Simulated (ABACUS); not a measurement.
**NaCl: band-structure run**

- system: NaCl (Fm-3m, 2 atoms in the cell)
- method: Kohn-Sham DFT of a periodic cell, r2SCAN, SG15 ONCV 1.2 PBE, no spin polarisation (ABACUS 3.10.1)

The structure derives from a Materials Project entry. It belongs to a series of runs on one base structure; here: bands on the converged density.

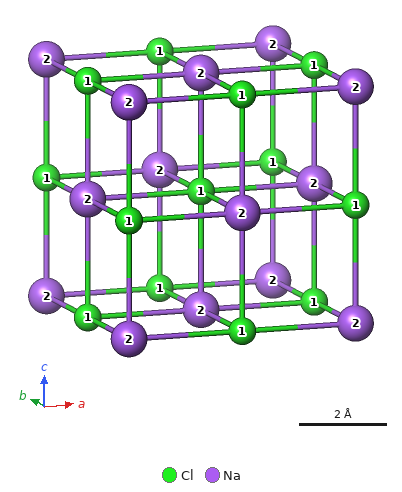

Figure 1. The structure as given in the input (ball-and-stick view of the cell 4 times as large as that of the calculation, set on its symmetry axes, seen slightly off an axis; atoms are numbered from 1 in the order of the input).

**The input**
```
INPUT_PARAMETERS
suffix              NaCl
calculation         nscf
basis_type          lcao
pseudo_dir          ./
orbital_dir         ./
symmetry            -1
dft_functional      MGGA_X_R2SCAN+MGGA_C_R2SCAN
ecutwfc             100.0
pseudo_rcut         10
nspin               1
nbands              18
ks_solver           scalapack_gvx
smearing_method     fd
smearing_sigma      0.00367493
scf_thr             1e-07
scf_nmax            100
mixing_type         broyden
mixing_beta         0.7
mixing_tau          1
init_chg            file
out_band            1
```

**File STRU**
```
ATOMIC_SPECIES
Cl 35.4500 Cl_ONCV_PBE-1.2.upf
Na 22.9898 Na_ONCV_PBE-1.2.upf

NUMERICAL_ORBITAL
Cl_confined-atom_7au_2s2p1d.orb
Na_confined-atom_9au_3s2p1d.orb

LATTICE_CONSTANT
7.4670677708

LATTICE_VECTORS
0.0000000000 0.7071067812 0.7071067812
0.7071067812 0.0000000000 0.7071067812
0.7071067812 0.7071067812 0.0000000000

ATOMIC_POSITIONS
Cartesian

Cl
0.0
1
0.7071067812 0.7071067812 0.7071067812 1 1 1

Na
0.0
1
0.0000000000 0.0000000000 0.0000000000 1 1 1
```

**File KPT**
```
K_POINTS
12
Line
0.00000000 0.00000000 0.00000000 10 // G
0.50000000 0.00000000 0.50000000 10 // X
0.50000000 0.25000000 0.75000000 10 // W
0.37500000 0.37500000 0.75000000 10 // K
0.00000000 0.00000000 0.00000000 10 // G
0.50000000 0.50000000 0.50000000 10 // L
0.62500000 0.25000000 0.62500000 10 // U
0.50000000 0.25000000 0.75000000 10 // W
0.50000000 0.50000000 0.50000000 10 // L
0.37500000 0.37500000 0.75000000 1 // K
0.62500000 0.25000000 0.62500000 10 // U
0.50000000 0.00000000 0.50000000 1 // X
```

Command:
```bash
OMP_NUM_THREADS=1 mpirun -np 4 abacus > log
```

**The program's output**
```
ABACUS v3.10.1

               Atomic-orbital Based Ab-initio Computation at UStc

 ------------------------------------------------------------------------------------

 READING GENERAL INFORMATION
                           global_out_dir = OUT.NaCl/
                           global_in_card = INPUT
                               pseudo_dir = ./
                              orbital_dir = ./
                                    DSIZE = 4
                                    GSIZE = 1

 READING UNITCELL INFORMATION
                                    ntype = 2
                  lattice constant (Bohr) = 7.46707
              lattice constant (Angstrom) = 3.9514

 READING ATOM TYPE 1
                               atom label = Cl
                      L=0, number of zeta = 2
                      L=1, number of zeta = 2
                      L=2, number of zeta = 1
             number of atom for this type = 1

 READING ATOM TYPE 2
                               atom label = Na
                      L=0, number of zeta = 3
                      L=1, number of zeta = 2
                      L=2, number of zeta = 1
             number of atom for this type = 1

                        TOTAL ATOM NUMBER = 2
CARTESIAN COORDINATES ( UNIT =       7.467067770800 Bohr ).
    atom                   x                   y                   z     mag                  vx                  vy                  vz
tauc_Cl1            0.7071067812        0.7071067812        0.7071067812  0.0000        0.0000000000        0.0000000000        0.0000000000
tauc_Na1            0.0000000000        0.0000000000        0.0000000000  0.0000        0.0000000000        0.0000000000        0.0000000000

                          Volume (Bohr^3) = 294.398
                             Volume (A^3) = 43.6253

 Lattice vectors: (Cartesian coordinate: in unit of a_0)
                   +0           +0.707107           +0.707107
            +0.707107                  +0           +0.707107
            +0.707107           +0.707107                  +0
 Reciprocal vectors: (Cartesian coordinate: in unit of 2 pi/a_0)
            -0.707107           +0.707107           +0.707107
            +0.707107           -0.707107           +0.707107
            +0.707107           +0.707107           -0.707107
 The esolver type has been set to : ksdft_lcao

                PAO radial cut off (Bohr) = 10

 Read in pseudopotential file is Cl_ONCV_PBE-1.2.upf
                     pseudopotential type = NC
          exchange-correlation functional = PBE
                 nonlocal core correction = 0
                        valence electrons = 7
                                     lmax = 1
                           number of zeta = 0
                     number of projectors = 4
                           L of projector = 0
                           L of projector = 0
                           L of projector = 1
                           L of projector = 1
 XC functional updated to : MGGA_X_R2SCAN+MGGA_C_R2SCAN
          exchange-correlation functional = MGGA_X_R2SCAN+MGGA_C_R2SCAN
                PAO radial cut off (Bohr) = 10

 Read in pseudopotential file is Na_ONCV_PBE-1.2.upf
                     pseudopotential type = NC
          exchange-correlation functional = PBE
                 nonlocal core correction = 0
                        valence electrons = 9
                                     lmax = 1
                           number of zeta = 0
                     number of projectors = 4
                           L of projector = 0
                           L of projector = 0
                           L of projector = 1
                           L of projector = 1
 XC functional updated to : MGGA_X_R2SCAN+MGGA_C_R2SCAN
          exchange-correlation functional = MGGA_X_R2SCAN+MGGA_C_R2SCAN
     initial pseudo atomic orbital number = 0

 SETUP THE ELECTRONS NUMBER
            electron number of element Cl = 7
      total electron number of element Cl = 7
            electron number of element Na = 9
      total electron number of element Na = 9
            AUTOSET number of electrons:  = 16
                           occupied bands = 8
                                   NLOCAL = 27
                                   NBANDS = 18
                                   NBANDS = 18
                                   NLOCAL = 27

%%%%%%%%%%%%%%%%%%%%%%%%%%%%%%%%%%%%%%%%%%%%%%%%%%%%%%%%%%%%%%%%%%%%%%%%%%%%%%%%%%%%%%%%%%%%%%%%%%%%%%%%%%
 Warning: the number of valence electrons in pseudopotential > 1 for Na: [Ne] 3s1
 Pseudopotentials with additional electrons can yield (more) accurate outcomes, but may be less efficient.
 If you're confident that your chosen pseudopotential is appropriate, you can safely ignore this warning.
%%%%%%%%%%%%%%%%%%%%%%%%%%%%%%%%%%%%%%%%%%%%%%%%%%%%%%%%%%%%%%%%%%%%%%%%%%%%%%%%%%%%%%%%%%%%%%%%%%%%%%%%%%

 SETUP THE PLANE WAVE BASIS
 energy cutoff for charge/potential (unit:Ry) = 400
            fft grid for charge/potential = [ 48, 48, 48 ]
                        fft grid division = [ 4, 4, 4 ]
        big fft grid for charge/potential = [ 12, 12, 12 ]
                                     nbxx = 432
                                     nrxx = 27648

 SETUP PLANE WAVES FOR CHARGE/POTENTIAL
                    number of plane waves = 39693
                         number of sticks = 1531

 PARALLEL PW FOR CHARGE/POTENTIAL
     PROC   COLUMNS(POT)             PW
        1            382           9922
        2            383           9923
        3            383           9924
        4            383           9924
 --------------- sum -------------------
        4           1531          39693
                            number of |g| = 378
                                  max |g| = 564
                                  min |g| = 1.5

----------- Double Check Mixing Parameters Begin ------------
mixing_type: broyden
mixing_beta: 0.7
mixing_gg0: 1
mixing_gg0_min: 0.1
mixing_ndim: 8
----------- Double Check Mixing Parameters End ------------

 SETUP K-POINTS
                                    nspin = 1
                                   nkstot = 102
K-POINTS DIRECT COORDINATES
 KPOINTS    DIRECT_X    DIRECT_Y    DIRECT_Z  WEIGHT
       1  0.00000000  0.00000000  0.00000000  1.0000
       2  0.05000000  0.00000000  0.05000000  1.0000
       3  0.10000000  0.00000000  0.10000000  1.0000
       4  0.15000000  0.00000000  0.15000000  1.0000
       5  0.20000000  0.00000000  0.20000000  1.0000
       6  0.25000000  0.00000000  0.25000000  1.0000
       7  0.30000000  0.00000000  0.30000000  1.0000
       8  0.35000000  0.00000000  0.35000000  1.0000
       9  0.40000000  0.00000000  0.40000000  1.0000
      10  0.45000000  0.00000000  0.45000000  1.0000
      11  0.50000000  0.00000000  0.50000000  1.0000
      12  0.50000000  0.02500000  0.52500000  1.0000
      13  0.50000000  0.05000000  0.55000000  1.0000
      14  0.50000000  0.07500000  0.57500000  1.0000
      15  0.50000000  0.10000000  0.60000000  1.0000
      16  0.50000000  0.12500000  0.62500000  1.0000
      17  0.50000000  0.15000000  0.65000000  1.0000
      18  0.50000000  0.17500000  0.67500000  1.0000
      19  0.50000000  0.20000000  0.70000000  1.0000
      20  0.50000000  0.22500000  0.72500000  1.0000
      21  0.50000000  0.25000000  0.75000000  1.0000
      22  0.48750000  0.26250000  0.75000000  1.0000
      23  0.47500000  0.27500000  0.75000000  1.0000
      24  0.46250000  0.28750000  0.75000000  1.0000
      25  0.45000000  0.30000000  0.75000000  1.0000
      26  0.43750000  0.31250000  0.75000000  1.0000
      27  0.42500000  0.32500000  0.75000000  1.0000
      28  0.41250000  0.33750000  0.75000000  1.0000
      29  0.40000000  0.35000000  0.75000000  1.0000
      30  0.38750000  0.36250000  0.75000000  1.0000
[... 72 further k points ...]

           k-point number in this process = 102
       minimum distributed K point number = 102

[... K-POINTS CARTESIAN COORDINATES: 102 rows ...]

[... K-POINTS DIRECT COORDINATES: 102 rows ...]

 SETUP PLANE WAVES FOR WAVE FUNCTIONS
     energy cutoff for wavefunc (unit:Ry) = 100
              fft grid for wave functions = [ 48, 48, 48 ]
                    number of plane waves = 5985
                         number of sticks = 433

 PARALLEL PW FOR WAVE FUNCTIONS
     PROC   COLUMNS(POT)             PW
        1            109           1498
        2            108           1495
        3            108           1497
        4            108           1495
 --------------- sum -------------------
        4            433           5985

 SET NONLOCAL PSEUDOPOTENTIAL PROJECTORS
 SET NONLOCAL PSEUDOPOTENTIAL PROJECTORS
 max number of nonlocal projetors among all species is 4

 -------------------------------------------
 NONSELF-CONSISTENT
 -------------------------------------------

 SETUP SEARCHING RADIUS FOR PROGRAM TO SEARCH ADJACENT ATOMS
                  longest orb rcut (Bohr) = 9
   longest nonlocal projector rcut (Bohr) = 3.3
                     search radius (Bohr) = 24.6
              searching radius is (Bohr)) = 24.6
         searching radius unit is (Bohr)) = 7.47
                         PeriodicBoundary = 1
                        Radius(unit:lat0) = 3.29
                                   glayer = [ 6, 6, 6 ]
                             glayer_minus = [ 5, 5, 5 ]

Find the coordinate range of the input atom(unit:lat0).
                                  min_tau = [ -7.07, -7.07, -7.07 ]
                                  max_tau = [ 7.78, 7.78, 7.78 ]
                                BoxNumber = [ 11, 11, 11 ]

 SETUP EXTENDED REAL SPACE GRID FOR GRID INTEGRATION
                          real space grid = [ 48, 48, 48 ]
                 big cell numbers in grid = [ 12, 12, 12 ]
             meshcell numbers in big cell = [ 4, 4, 4 ]
                        extended fft grid = [ 18, 18, 18 ]
                dimension of extened grid = [ 49, 49, 49 ]
                            UnitCellTotal = 125
              Atom number in sub-FFT-grid = 2
    Local orbitals number in sub-FFT-grid = 27
                                ParaV.nnr = 24304
                                 init_chg = file
 try to read charge from file
 Read in the charge density: OUT.NaCl//NaCl-CHARGE-DENSITY.restart
 try to read kinetic energy density from file
 Read in the kinetic energy density: OUT.NaCl//NaCl-TAU-DENSITY.restart

 LCAO ALGORITHM --------------- ION=   1  ELEC=   1--------------------------------
[... levels at 102 k points of this process ...]

 Density error is 0.00000000000
----------------------------------------------------------
     Energy           Rydberg                 eV
----------------------------------------------------------
 E_KohnSham     -115.8106740309      -1575.6850560415
 E_KS(sigma->0) -115.8106740309      -1575.6850560415
 E_Harris       -115.8106740309      -1575.6850560415
 E_band         -18.0896880829       -246.1228329707
 E_one_elec     -62.6301356552       -852.1267114243
 E_Hartree      34.9673778121        475.7555823637
 E_xc           -18.7031782087       -254.4697943473
 E_Ewald        -69.4447379792       -944.8441326336
 E_entropy(-TS) 0.0000000000         0.0000000000
 E_descf        0.0000000000         0.0000000000
 E_exx          0.0000000000         0.0000000000
 E_Fermi        0.3821203995         5.1990147546
----------------------------------------------------------

 charge density convergence is achieved
 final etot is -1575.6850560 eV
 EFERMI = 5.1990147546 eV

 STATE ENERGY(eV) AND OCCUPATIONS    NSPIN == 1
 1/102 kpoint (Cartesian) = 0.0000 0.0000 0.0000 (1233 pws)
       1       -50.2198      0.0196078
       2       -20.4736      0.0196078
       3       -20.4736      0.0196078
       4       -20.4736      0.0196078
       5       -12.3197      0.0196078
       6        1.07224      0.0196078
       7        1.07224      0.0196078
       8        1.07224      0.0196078
       9        7.01363    3.39530e-18
      10        14.9324    5.61575e-87
      11        14.9324    5.61575e-87
      12        14.9324    5.61575e-87
      13        16.4907        0.00000
      14        16.4907        0.00000
      15        20.2716        0.00000
      16        20.2716        0.00000
      17        20.2716        0.00000
      18        29.3179        0.00000

 2/102 kpoint (Cartesian) = 0.0000 0.070711 0.0000 (1245 pws)
       1       -50.2198      0.0196078
       2       -20.4744      0.0196078
       3       -20.4738      0.0196078
       4       -20.4738      0.0196078
       5       -12.3085      0.0196078
       6       0.998546      0.0196078
       7        1.05458      0.0196078
       8        1.05458      0.0196078
       9        7.13369    3.07663e-19
      10        14.8647    2.17321e-86
      11        14.9164    7.72958e-87
      12        14.9164    7.72958e-87
      13        16.0927        0.00000
      14        16.5283        0.00000
      15        20.4472        0.00000
      16        20.4472        0.00000
      17        20.7110        0.00000
      18        29.5247        0.00000

 3/102 kpoint (Cartesian) = 0.0000 0.14142 0.0000 (1244 pws)
       1       -50.2197      0.0196078
       2       -20.4766      0.0196078
       3       -20.4744      0.0196078
       4       -20.4744      0.0196078
       5       -12.2764      0.0196078
       6       0.800188      0.0196078
       7        1.00408      0.0196078
       8        1.00408      0.0196078
       9        7.46943    3.73106e-22
      10        14.6706    1.05446e-84
      11        14.9013    1.04617e-86
      12        14.9013    1.04617e-86
      13        15.2789        0.00000
      14        16.6386        0.00000
      15        20.9164        0.00000
      16        20.9164        0.00000
      17        21.6279        0.00000
      18        30.0437        0.00000

 4/102 kpoint (Cartesian) = 0.0000 0.21213 0.0000 (1242 pws)
       1       -50.2196      0.0196078
       2       -20.4799      0.0196078
       3       -20.4754      0.0196078
       4       -20.4754      0.0196078
       5       -12.2272      0.0196078
       6       0.528480      0.0196078
       7       0.927476      0.0196078
       8       0.927476      0.0196078
       9        7.96223    1.95622e-26
      10        14.3750    3.90066e-82
      11        14.4332    1.21722e-82
      12        14.9499    3.95700e-87
      13        14.9499    3.95700e-87
      14        16.8135        0.00000
      15        21.5378        0.00000
      16        21.5378        0.00000
      17        22.6171        0.00000
      18        29.5188        0.00000

 5/102 kpoint (Cartesian) = 0.0000 0.28284 0.0000 (1243 pws)
       1       -50.2194      0.0196078
       2       -20.4836      0.0196078
       3       -20.4766      0.0196078
       4       -20.4766      0.0196078
       5       -12.1666      0.0196078
       6       0.235229      0.0196078
       7       0.834287      0.0196078
       8       0.834287      0.0196078
       9        8.54037    1.86106e-31
      10        13.6863    3.73698e-76
      11        14.0138    5.34874e-79
      12        15.1066    1.72322e-88
      13        15.1066    1.72322e-88
      14        17.0393        0.00000
      15        22.1148        0.00000
      16        22.1148        0.00000
      17        23.5759        0.00000
      18        27.7979        0.00000

 6/102 kpoint (Cartesian) = 0.0000 0.35355 0.0000 (1247 pws)
       1       -50.2192      0.0196078
       2       -20.4871      0.0196078
       3       -20.4779      0.0196078
       4       -20.4779      0.0196078
       5       -12.1015      0.0196078
       6     -0.0412468      0.0196078
       7       0.734993      0.0196078
       8       0.734993      0.0196078
       9        9.11829    1.77846e-36
      10        13.1097    3.81101e-71
      11        13.6279    1.20150e-75
      12        15.3863        0.00000
      13        15.3863        0.00000
      14        17.2970        0.00000
      15        22.3941        0.00000
      16        22.3941        0.00000
      17        24.4421        0.00000
      18        26.2436        0.00000

[... levels at 96 further k points ...]

 --------------------------------------------
 !FINAL_ETOT_IS -1575.685056041530 eV
 --------------------------------------------

 Output bands in file: OUT.NaCl/BANDS_1.dat
```

**Standard output**
```
ABACUS v3.10.1

               Atomic-orbital Based Ab-initio Computation at UStc

 dft_functional readin is: MGGA_X_R2SCAN+MGGA_C_R2SCAN
 dft_functional in pseudopot file is: PBE
 Please make sure this is what you need
 dft_functional readin is: MGGA_X_R2SCAN+MGGA_C_R2SCAN
 dft_functional in pseudopot file is: PBE
 Please make sure this is what you need

%%%%%%%%%%%%%%%%%%%%%%%%%%%%%%%%%%%%%%%%%%%%%%%%%%%%%%%%%%%%%%%%%%%%%%%%%%%%%%%%%%%%%%%%%%%%%%%%%%%%%%%%%
 Warning: the number of valence electrons in pseudopotential > 1 for Na: [Ne] 3s1
 Pseudopotentials with additional electrons can yield (more) accurate outcomes, but may be less efficient.
 If you're confident that your chosen pseudopotential is appropriate, you can safely ignore this warning.
%%%%%%%%%%%%%%%%%%%%%%%%%%%%%%%%%%%%%%%%%%%%%%%%%%%%%%%%%%%%%%%%%%%%%%%%%%%%%%%%%%%%%%%%%%%%%%%%%%%%%%%%%

 UNIFORM GRID DIM        : 48 * 48 * 48
 UNIFORM GRID DIM(BIG)   : 12 * 12 * 12
func,idMGGA_X_R2SCAN 497
func,idMGGA_C_R2SCAN 498
 ---------------------------------------------------------
 ---------------------------------------------------------
 SPIN    KPOINTS         PROCESSORS  THREADS     NBASE
 1       102             4           4           27
 ---------------------------------------------------------
 Use Systematically Improvable Atomic bases
 ---------------------------------------------------------
 ELEMENT ORBITALS        NBASE       NATOM       XC
 Cl      2s2p1d-7au      13          1
 Na      3s2p1d-9au      14          1
 ---------------------------------------------------------
 Initial plane wave basis and FFT box
 ---------------------------------------------------------
 -------------------------------------------
 NONSELF-CONSISTENT :
 -------------------------------------------
 START CHARGE      : file
 ITER       ETOT/eV          EDIFF/eV         DRHO         DKIN     TIME/s
 GV1     -1.57568506e+03   0.00000000e+00   0.0000e+00   0.0000e+00   1.40
```

**Results in brief**

- outcome: converged
- space group (tolerance 0.01 Å): Fm-3m (225)
- electrons treated: 16
- Fermi energy of the self-consistent step: 4.689 eV
- gap on the band path: 5.94 eV
- hardware: 4 threads of Intel Xeon @ 2.50GHz (Skylake/Cascade Lake), 16 GiB of memory available, shared host
- wall time: 1.9 s (CPU time 7.5 s)
- peak memory: 0.44 GiB

Points of doubt noted for this run: home made orbitals.
